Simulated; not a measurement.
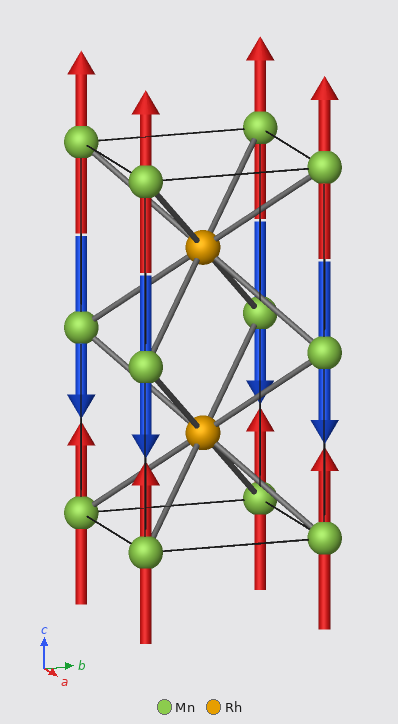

A ball-and-stick picture of a crystal structure, seen slightly off an axis. The frame is the simulation cell; atoms at its boundary are shown with their periodic copies. Arrows are the site magnetic moments above 0.25 μB; longer means larger, and red and blue are up and down (without spin-orbit coupling the axis itself is arbitrary).

This is the state reached for MnRh. Calculation details: unnamed code, DFT LDA, scalar-relativistic, plane waves, PAW; a kinetic-energy cutoff of 420 eV, k-mesh 12×12×6, Gaussian smearing of 0.05 eV, collinear spins.

Q: Read the magnetic state from the picture.

A: Antiferromagnetic (within this cell). Site moments: 1 Mn +3.4 μB and 1 Mn −3.4 μB. The net spin moment of the whole cell is 0.0 μB.

The cell started as a structure as deposited in the Crystallography Open Database. Earlier steps of the study may have refined or changed the cell and positions. An electronic-structure calculation with the program was run on it.

At this level of theory the cell isn't at rest (stretched, at -16 GPa), so its distances can differ from those at equilibrium, the more so the softer the solid, and its magnetic state may change on relaxation.

Run time: the LDA single point behind this (4 atoms in its input) took 9.7 s of wall time on 4 threads of Intel Xeon Platinum 8488C (Sapphire Rapids), with a peak memory of 0.77 GiB. Launch command: `dft run input.yaml --threads 4 --pin off --max-ram 9216MiB --backend cpu --events-out ev --progress --plain --runs-dir out`. The host was shared, so the time is rough. The program was a development build.
